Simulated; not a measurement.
# In3N4 (charge −1): geometry relaxation

System: In3N4, charge −1, multiplicity 5.
Method: UKS B3LYP-D4/def2-SVPD.

The geometry: B3LYP-D4/def2-SVPD start. Figures and captions count atoms from 1; the log counts them from 0 in places.

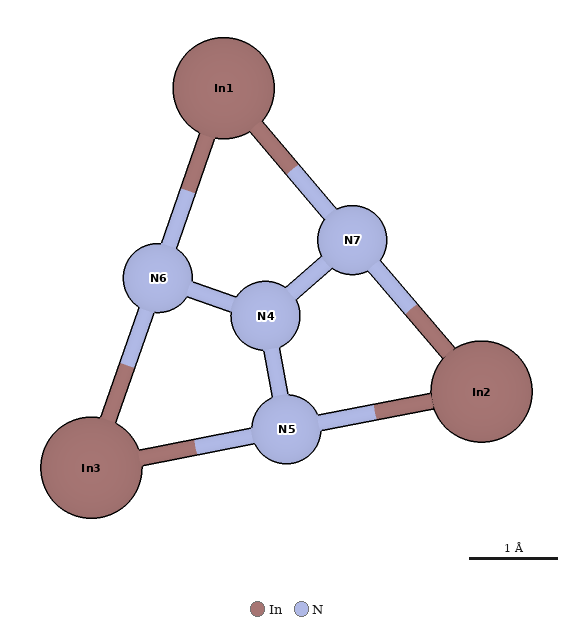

The input geometry (ball-and-stick view, seen at a tilt; atoms are numbered from 1 in the order of the input). Sticks mark near contacts. Bond lengths as drawn: In–N 2.31 Å and N–N 1.33 Å.

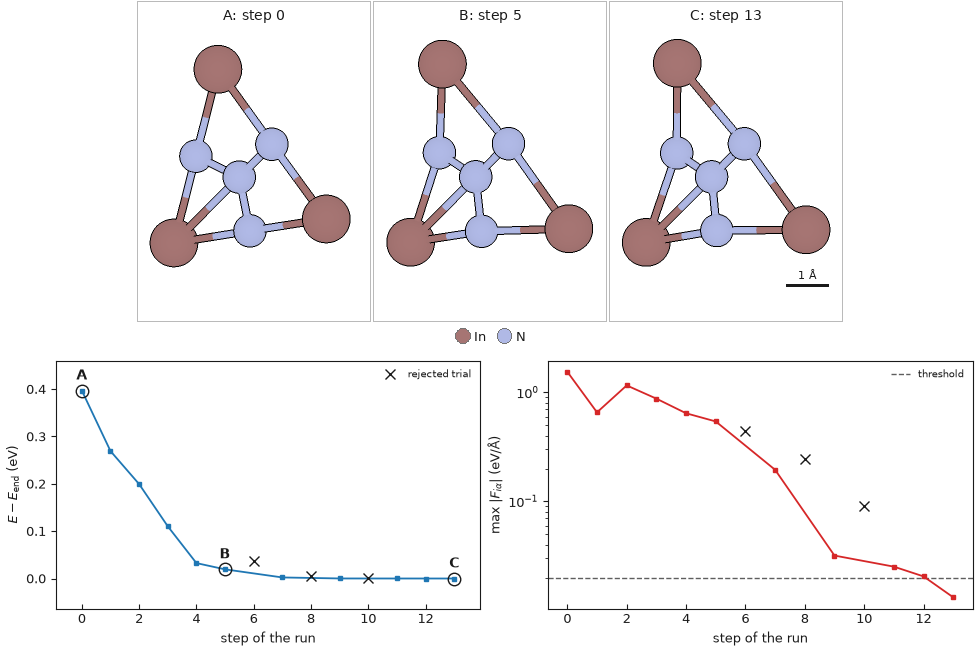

Frames of the relaxation (ball-and-stick view, seen at a tilt) above the curves, on which the letters mark them (the first geometry is step 0 here and step 1 in the log).

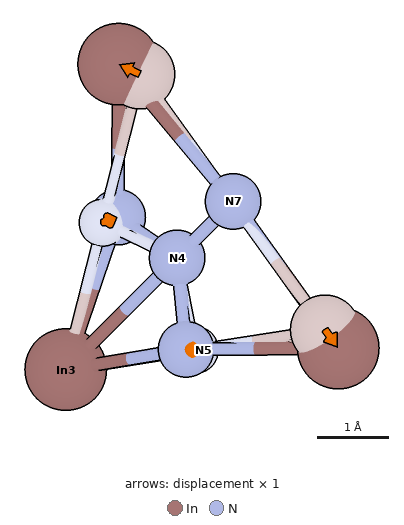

Start (faint) and end (solid) with the displacements as orange arrows, at true length (ball-and-stick view, seen at a tilt). The two geometries are laid on each other by the best rigid fit. The largest moves after the best rigid fit, 0.34 Å, are those of In1 and In2. Largest moves by element: In 0.34 Å, N 0.30 Å. Among the contacts that change: In1–N7 2.307 → 2.602 Å, In1–N6 2.307 → 2.378 Å, In3–N5 2.307 → 2.359 Å, In3–N4 2.664 → 2.650 Å. Among the angles that change: In1–N6–In3 179.6° → 160.1°, In2–N5–In3 179.6° → 160.7°, In2–N5–N4 90.1° → 98.0°. Over 13 geometry steps the energy falls by 0.397 eV. The largest force component goes from 1.5 to 0.013 eV/Å. The line search rejected the trial steps at points 6, 8, 10 (counted from 0) and went back. (Atoms are counted from 1 in the order of the input.)

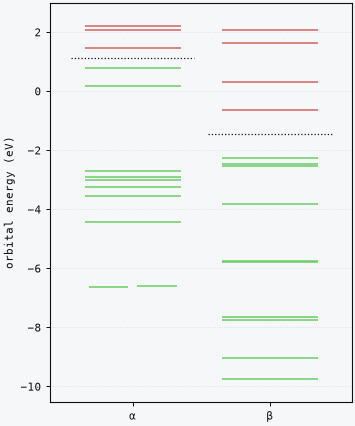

Orbital energies near the frontier for α and β spins; the dotted line parts filled from empty levels, and levels within 0.02 eV of each other stand side by side. α: highest filled 0.79 eV, lowest empty 1.45 eV, 0.66 eV apart; β: highest filled −2.27 eV, lowest empty −0.64 eV, 1.63 eV apart.

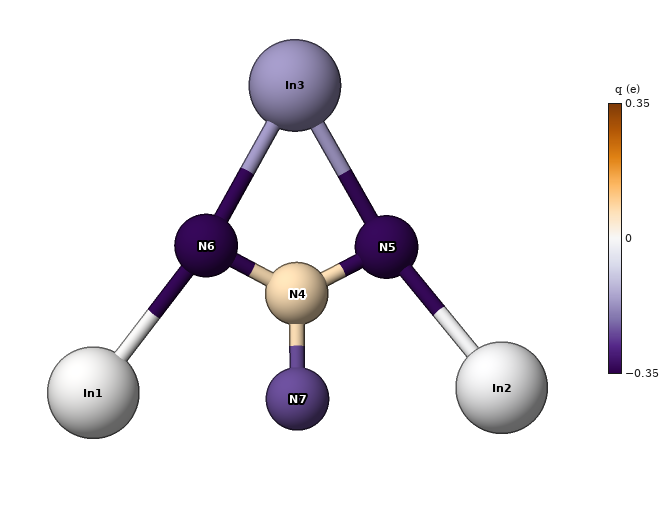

Mulliken charges, as the colour of each atom (ball-and-stick view, seen on its broad side; atoms are numbered from 1 in the order of the input). By element: In −0.16 to 0.00 and N −0.33 to +0.07 e.

The input and output of the run follow.

**The input**
```yaml
crystal:
  periodic: [false, false, false]
  atoms:
    - {symbol: In, position_ang: [-0.310665, -1.818808, 1.921143]}
    - {symbol: In, position_ang: [-1.570693, -0.053098, -2.150900]}
    - {symbol: In, position_ang: [1.887783, 1.865839, 0.225348]}
    - {symbol: N, position_ang: [-0.001456, 0.001412, 0.000976]}
    - {symbol: N, position_ang: [0.154266, 0.907141, -0.957206]}
    - {symbol: N, position_ang: [0.782275, 0.026959, 1.072469]}
    - {symbol: N, position_ang: [-0.941501, -0.929445, -0.111829]}
basis:
  gaussian: {orbitals: def2-SVPD}
total_charge: -1
magnetization: {spin_polarized: true, initial_magnetization: 4}
hamiltonian: {xc: {name: B3LYP}, dispersion: d4}
scf: {lower_state_search: "off"}
output: {orbitals: {seedname: orbitals}}
relax: {f_tol: 0.02, max_steps: 100}
```

Launched with:
```bash
dft run in.yaml --threads 4 --pin off --events-out ev --progress --plain --max-ram 8704MiB
```

**Log**
```
Functional definition: B3LYP
  name "B3LYP"
  cite "Stephens, Devlin, Chabalowski & Frisch, J. Phys. Chem. 98, 11623 (1994) doi:10.1021/j100096a001"
  cite "Becke, Phys. Rev. A 38, 3098 (1988) doi:10.1103/PhysRevA.38.3098"
  cite "Lee, Yang & Parr, Phys. Rev. B 37, 785 (1988) doi:10.1103/PhysRevB.37.785"
  cite "Vosko, Wilk & Nusair, Can. J. Phys. 58, 1200 (1980) doi:10.1139/p80-159"
  parameter a0 = 0.2
  parameter ax = 0.72
  parameter ac = 0.81
  exchange = (1 - a0 - ax)*slater_x + ax*b88_x + a0*exact_x
  correlation = (1 - ac)*vwn_rpa_c + ac*lyp_c
these checks for a lower state are left out or cut short: stability, starts, cluster_reference, orbital_swaps, neighbouring_geometries, increment
2270 factors; integrals over basis functions are off by at most 1.8e-4 eV
mean field evaluation 1: about -21473.8453 eV, gradient 3.4e1 eV
mean field evaluation 2: about -21461.9488 eV, gradient 6.3e1 eV
mean field evaluation 4: about -21478.0683 eV, gradient 9.9e0 eV
mean field evaluation 8: about -21478.5291 eV, gradient 7.5e-1 eV
mean field evaluation 16: about -21478.6406 eV, gradient 1.4e-1 eV
mean field evaluation 32: about -21478.6717 eV, gradient 1.0e-4 eV
mean field -21478.67173146 eV, -789.3266273647 hartree, gradient 2.1e-6 eV, S^2 6.020302; 0 other end points of the search recorded, 0 dependent functions left out
the calculation of the forces begins
reference -21478.67196140 eV, -789.3266358147 hartree; 48, 44 occupied and 128, 132 virtual orbitals, 2270 factors
relax step   1: F+E_penalty+E_count = -21479.35442542 eV  Δ(F+E_penalty+E_count) = +0.000e0 eV  max|allowed force component| = 1.547e0 eV/Å  Δτ_max = 0.0000 Å  (112 SCF iters, accepted)
these checks for a lower state are left out or cut short: stability, starts, cluster_reference, orbital_swaps, neighbouring_geometries, increment
2270 factors; integrals over basis functions are off by at most 1.8e-4 eV
mean field -21478.80204331 eV, -789.3314162368 hartree, gradient 5.4e-6 eV, S^2 6.016833; 0 other end points of the search recorded, 0 dependent functions left out
[... from here on the field's lines of each further geometry are left out, up to the last ...]
relax step   2: F+E_penalty+E_count = -21479.48219709 eV  Δ(F+E_penalty+E_count) = -1.278e-1 eV  max|allowed force component| = 6.564e-1 eV/Å  Δτ_max = 0.0685 Å  (93 SCF iters, accepted)
relax step   3: F+E_penalty+E_count = -21479.55196566 eV  Δ(F+E_penalty+E_count) = -6.977e-2 eV  max|allowed force component| = 1.159e0 eV/Å  Δτ_max = 0.1670 Å  (45 SCF iters, accepted)
relax step   4: F+E_penalty+E_count = -21479.64106801 eV  Δ(F+E_penalty+E_count) = -8.910e-2 eV  max|allowed force component| = 8.769e-1 eV/Å  Δτ_max = 0.0435 Å  (41 SCF iters, accepted)
relax step   5: F+E_penalty+E_count = -21479.71880732 eV  Δ(F+E_penalty+E_count) = -7.774e-2 eV  max|allowed force component| = 6.438e-1 eV/Å  Δτ_max = 0.1348 Å  (45 SCF iters, accepted)
relax step   6: F+E_penalty+E_count = -21479.73202303 eV  Δ(F+E_penalty+E_count) = -1.322e-2 eV  max|allowed force component| = 5.415e-1 eV/Å  Δτ_max = 0.0264 Å  (43 SCF iters, accepted)
relax step   7: F+E_penalty+E_count = -21479.71532679 eV  Δ(F+E_penalty+E_count) = +1.670e-2 eV  max|allowed force component| = 4.428e-1 eV/Å  Δτ_max = 0.1090 Å  (41 SCF iters, rejected (line search))
relax step   8: F+E_penalty+E_count = -21479.74911523 eV  Δ(F+E_penalty+E_count) = -1.709e-2 eV  max|allowed force component| = 1.950e-1 eV/Å  Δτ_max = 0.0237 Å  (43 SCF iters, accepted)
relax step   9: F+E_penalty+E_count = -21479.74576083 eV  Δ(F+E_penalty+E_count) = +3.354e-3 eV  max|allowed force component| = 2.461e-1 eV/Å  Δτ_max = 0.0632 Å  (40 SCF iters, rejected (line search))
relax step  10: F+E_penalty+E_count = -21479.75127264 eV  Δ(F+E_penalty+E_count) = -2.157e-3 eV  max|allowed force component| = 3.184e-2 eV/Å  Δτ_max = 0.0181 Å  (45 SCF iters, accepted)
relax step  11: F+E_penalty+E_count = -21479.75102016 eV  Δ(F+E_penalty+E_count) = +2.525e-4 eV  max|allowed force component| = 9.071e-2 eV/Å  Δτ_max = 0.0084 Å  (40 SCF iters, rejected (line search))
relax step  12: F+E_penalty+E_count = -21479.75133892 eV  Δ(F+E_penalty+E_count) = -6.628e-5 eV  max|allowed force component| = 2.520e-2 eV/Å  Δτ_max = 0.0035 Å  (33 SCF iters, accepted)
the calculation of the forces begins
reference -21479.03412041 eV, -789.3399449128 hartree; 48, 44 occupied and 128, 132 virtual orbitals, 2270 factors
relax step  13: F+E_penalty+E_count = -21479.75135172 eV  Δ(F+E_penalty+E_count) = -1.279e-5 eV  max|allowed force component| = 2.050e-2 eV/Å  Δτ_max = 0.0024 Å  (31 SCF iters, accepted)
these checks for a lower state are left out or cut short: stability, starts, cluster_reference, orbital_swaps, neighbouring_geometries, increment
2270 factors; integrals over basis functions are off by at most 1.8e-4 eV
mean field -21479.03332435 eV, -789.3399156583 hartree, gradient 3.4e-6 eV, S^2 6.026638; 0 other end points of the search recorded, 0 dependent functions left out
the calculation of the forces begins
reference -21479.03356249 eV, -789.3399244095 hartree; 48, 44 occupied and 128, 132 virtual orbitals, 2270 factors
relax step  14: F+E_penalty+E_count = -21479.75136484 eV  Δ(F+E_penalty+E_count) = -1.313e-5 eV  max|allowed force component| = 1.318e-2 eV/Å  Δτ_max = 0.0017 Å  (29 SCF iters, accepted)
Total energy: -21479.75160297 eV, -789.3663119107 hartree
Atom 0 at    -0.260353    -1.771571     2.252831 Å, force    -0.001920    -0.000666    -0.001202 eV/Å
Atom 1 at    -1.495920     0.040341    -2.463464 Å, force     0.002961    -0.000194     0.006595 eV/Å
Atom 2 at     1.868645     1.853122     0.229309 Å, force    -0.000856    -0.000186    -0.000771 eV/Å
Atom 3 at    -0.003822    -0.007317    -0.002248 Å, force    -0.013181     0.007695    -0.010739 eV/Å
Atom 4 at    -0.071336     1.020143    -0.824022 Å, force     0.003077    -0.004924     0.002413 eV/Å
Atom 5 at     0.916491    -0.190491     0.922400 Å, force     0.006515    -0.000733     0.003184 eV/Å
Atom 6 at    -0.953696    -0.944226    -0.114804 Å, force     0.003405    -0.000993     0.000520 eV/Å
Dipole moment:    -0.076490    -0.082180     0.001448 e Å
Checks for a lower state left out: stability, starts, cluster_reference, orbital_swaps, neighbouring_geometries, increment
```

**Trajectory as extended XYZ (Å, eV, eV/Å), 14 frames, from step=1 to step=14**
```
7
Properties=species:S:1:pos:R:3:forces:R:3 step=1 energy=-21479.35443
In   -0.3107   -1.8188    1.9211    0.1701  -0.0935   0.3575
In   -1.5707   -0.0531   -2.1509   -0.0472   0.2109  -0.3447
In    1.8878    1.8658    0.2253   -0.2357  -0.2290  -0.0271
N    -0.0015    0.0014    0.0010    1.5467   1.5369   0.1900
N     0.1543    0.9071   -0.9572   -0.7930  -0.3014  -0.7355
N     0.7823    0.0270    1.0725   -0.3847  -0.8766   0.5878
N    -0.9415   -0.9294   -0.1118   -0.2561  -0.2473  -0.0280
7
Properties=species:S:1:pos:R:3:forces:R:3 step=2 energy=-21479.48220
In   -0.2754   -1.8264    1.9793   -0.0407  -0.2207   0.4910
In   -1.5703   -0.0117   -2.2054   -0.1545   0.0185  -0.5153
In    1.8471    1.8269    0.2209    0.3169   0.3123   0.0379
N     0.0137    0.0181    0.0036    0.6564   0.6315   0.0737
N     0.1369    0.9045   -0.9813   -0.4980  -0.2482   0.1744
N     0.7786    0.0051    1.0925   -0.2371  -0.4608  -0.2607
N    -0.9306   -0.9165   -0.1096   -0.0430  -0.0326  -0.0011
7
Properties=species:S:1:pos:R:3:forces:R:3 step=3 energy=-21479.55197
In   -0.2384   -1.8564    2.1393   -0.1023   0.0421   0.1217
In   -1.5788    0.0435   -2.3628    0.0568  -0.0911  -0.1230
In    1.8263    1.8082    0.2190    0.5994   0.5881   0.0717
N     0.0356    0.0395    0.0061   -0.7982  -0.8078  -0.0878
N     0.0620    0.9361   -0.9867    0.3446  -0.1039   1.1595
N     0.8106   -0.0721    1.0911    0.0281   0.4918  -1.1198
N    -0.9173   -0.8988   -0.1060   -0.1285  -0.1192  -0.0223
7
Properties=species:S:1:pos:R:3:forces:R:3 step=4 energy=-21479.64107
In   -0.2436   -1.8282    2.1385   -0.1070  -0.0246   0.1595
In   -1.5516    0.0379   -2.3584   -0.0042  -0.0894  -0.1678
In    1.8448    1.8259    0.2212    0.3196   0.3127   0.0387
N     0.0178    0.0215    0.0036   -0.2045  -0.2131  -0.0180
N     0.0374    0.9516   -0.9543    0.1876  -0.1559   0.8769
N     0.8291   -0.0926    1.0581   -0.0549   0.3009  -0.8662
N    -0.9340   -0.9161   -0.1088   -0.1367  -0.1306  -0.0230
7
Properties=species:S:1:pos:R:3:forces:R:3 step=5 energy=-21479.71881
In   -0.2566   -1.7732    2.1906   -0.0574  -0.1029   0.1407
In   -1.4924    0.0307   -2.4018   -0.0808  -0.0419  -0.1535
In    1.8629    1.8430    0.2240    0.0553   0.0523   0.0046
N    -0.0075   -0.0019    0.0009    0.3050   0.2580   0.0250
N    -0.0470    1.0123   -0.8702    0.0949  -0.4706   0.6135
N     0.8987   -0.1681    0.9708   -0.4180   0.1926  -0.6438
N    -0.9581   -0.9428   -0.1143    0.1010   0.1125   0.0135
7
Properties=species:S:1:pos:R:3:forces:R:3 step=6 energy=-21479.73202
In   -0.2556   -1.7723    2.2169   -0.0341  -0.0829   0.1208
In   -1.4873    0.0346   -2.4257   -0.0638  -0.0165  -0.1115
In    1.8665    1.8459    0.2237    0.0192   0.0183   0.0066
N    -0.0076   -0.0090   -0.0041    0.2742   0.3328   0.0965
N    -0.0607    1.0224   -0.8500    0.0487  -0.4931   0.4454
N     0.9073   -0.1765    0.9536   -0.3980   0.1022  -0.5415
N    -0.9625   -0.9452   -0.1144    0.1537   0.1392  -0.0163
7
Properties=species:S:1:pos:R:3:forces:R:3 step=7 energy=-21479.71533 accepted=F
In   -0.2375   -1.7795    2.3241    0.0609   0.2350  -0.4108
In   -1.4843    0.0614   -2.5187    0.1664  -0.0127   0.3151
In    1.8741    1.8507    0.2278   -0.0432  -0.0561  -0.0257
N    -0.0350   -0.0018    0.0119    0.3749  -0.1701  -0.2230
N    -0.0849    1.0339   -0.8105   -0.2193  -0.1699   0.0900
N     0.9305   -0.2075    0.8959   -0.4428  -0.0652   0.0781
N    -0.9630   -0.9572   -0.1305    0.1032   0.2391   0.1762
7
Properties=species:S:1:pos:R:3:forces:R:3 step=8 energy=-21479.74911
In   -0.2562   -1.7774    2.2400   -0.0117  -0.0360   0.0644
In   -1.4893    0.0358   -2.4468   -0.0290   0.0004  -0.0582
In    1.8694    1.8475    0.2244    0.0147   0.0154   0.0051
N    -0.0063   -0.0086   -0.0053    0.1144   0.1950   0.0939
N    -0.0659    1.0214   -0.8300   -0.0425  -0.1061   0.0174
N     0.9070   -0.1777    0.9332   -0.0588  -0.0580  -0.0906
N    -0.9586   -0.9409   -0.1156    0.0129  -0.0107  -0.0320
7
Properties=species:S:1:pos:R:3:forces:R:3 step=9 energy=-21479.74576 accepted=F
In   -0.2671   -1.7426    2.2819    0.0166   0.0318  -0.0969
In   -1.5056    0.0610   -2.4769    0.0293  -0.0124   0.0729
In    1.8499    1.8568    0.2456    0.0233   0.0155  -0.0094
N     0.0037   -0.0139   -0.0040   -0.0881  -0.2461  -0.1825
N    -0.0794    1.0141   -0.8218    0.1063   0.0776   0.0994
N     0.9393   -0.2203    0.8995   -0.0266   0.1506   0.0463
N    -0.9409   -0.9551   -0.1243   -0.0609  -0.0170   0.0702
7
Properties=species:S:1:pos:R:3:forces:R:3 step=10 energy=-21479.75127
In   -0.2597   -1.7701    2.2557   -0.0017  -0.0004  -0.0008
In   -1.4959    0.0432   -2.4593   -0.0064  -0.0012  -0.0123
In    1.8658    1.8521    0.2304    0.0067   0.0049  -0.0002
N    -0.0027   -0.0097   -0.0052    0.0111   0.0318   0.0199
N    -0.0699    1.0188   -0.8263   -0.0014  -0.0037  -0.0024
N     0.9155   -0.1897    0.9226   -0.0023  -0.0114  -0.0051
N    -0.9532   -0.9447   -0.1180   -0.0060  -0.0201   0.0010
7
Properties=species:S:1:pos:R:3:forces:R:3 step=11 energy=-21479.75102 accepted=F
In   -0.2589   -1.7702    2.2485   -0.0099  -0.0211   0.0257
In   -1.4969    0.0399   -2.4639    0.0082   0.0015   0.0129
In    1.8738    1.8501    0.2291   -0.0192   0.0024  -0.0071
N    -0.0048   -0.0079   -0.0008   -0.0417   0.0907  -0.0797
N    -0.0746    1.0204   -0.8230    0.0209  -0.0333   0.0194
N     0.9133   -0.1850    0.9264    0.0234  -0.0351   0.0125
N    -0.9520   -0.9473   -0.1163    0.0182  -0.0050   0.0163
7
Properties=species:S:1:pos:R:3:forces:R:3 step=12 energy=-21479.75134
In   -0.2603   -1.7701    2.2538   -0.0017  -0.0040   0.0014
In   -1.4963    0.0421   -2.4613   -0.0015  -0.0017  -0.0047
In    1.8677    1.8525    0.2301    0.0004   0.0023  -0.0030
N    -0.0040   -0.0079   -0.0025    0.0063   0.0104  -0.0252
N    -0.0709    1.0188   -0.8254    0.0018   0.0045   0.0096
N     0.9164   -0.1900    0.9223   -0.0023  -0.0052   0.0091
N    -0.9526   -0.9455   -0.1170   -0.0029  -0.0063   0.0128
7
Properties=species:S:1:pos:R:3:forces:R:3 step=13 energy=-21479.75135
In   -0.2599   -1.7708    2.2527   -0.0018  -0.0038   0.0017
In   -1.4958    0.0404   -2.4618   -0.0015  -0.0007  -0.0039
In    1.8678    1.8531    0.2301    0.0017   0.0001  -0.0012
N    -0.0045   -0.0073   -0.0022    0.0078   0.0106  -0.0205
N    -0.0700    1.0198   -0.8250   -0.0068  -0.0053   0.0079
N     0.9164   -0.1910    0.9217    0.0039  -0.0010   0.0119
N    -0.9539   -0.9442   -0.1156   -0.0032   0.0000   0.0041
7
Properties=species:S:1:pos:R:3:forces:R:3 step=14 energy=-21479.75137
In   -0.2604   -1.7716    2.2528   -0.0019  -0.0007  -0.0012
In   -1.4959    0.0403   -2.4635    0.0030  -0.0002   0.0066
In    1.8686    1.8531    0.2293   -0.0009  -0.0002  -0.0008
N    -0.0038   -0.0073   -0.0022   -0.0132   0.0077  -0.0107
N    -0.0713    1.0201   -0.8240    0.0031  -0.0049   0.0024
N     0.9165   -0.1905    0.9224    0.0065  -0.0007   0.0032
N    -0.9537   -0.9442   -0.1148    0.0034  -0.0010   0.0005
```

**Results in brief**

| quantity | value |
| --- | --- |
| outcome | converged |
| total energy | −21479.7516 eV |
| mean-field energy | −21479.0336 eV |
| dispersion energy | −0.7180 eV |
| ⟨S²⟩ | 6.027 |
| HOMO (either spin) | 0.79 eV |
| LUMO (either spin) | −0.64 eV |
| largest force (length of the vector) at the end | 0.019 eV/Å |
| hardware | 4 threads of Arm Neoverse V2, 23 GiB of memory available, shared host |
| wall time | 2 min (CPU time 7.8 min) |
| peak memory | 1 GiB |

**Notes**

The highest filled orbital lies above zero: either the extra electron isn't bound at this level, or the self-interaction error of the functional lifts the level.
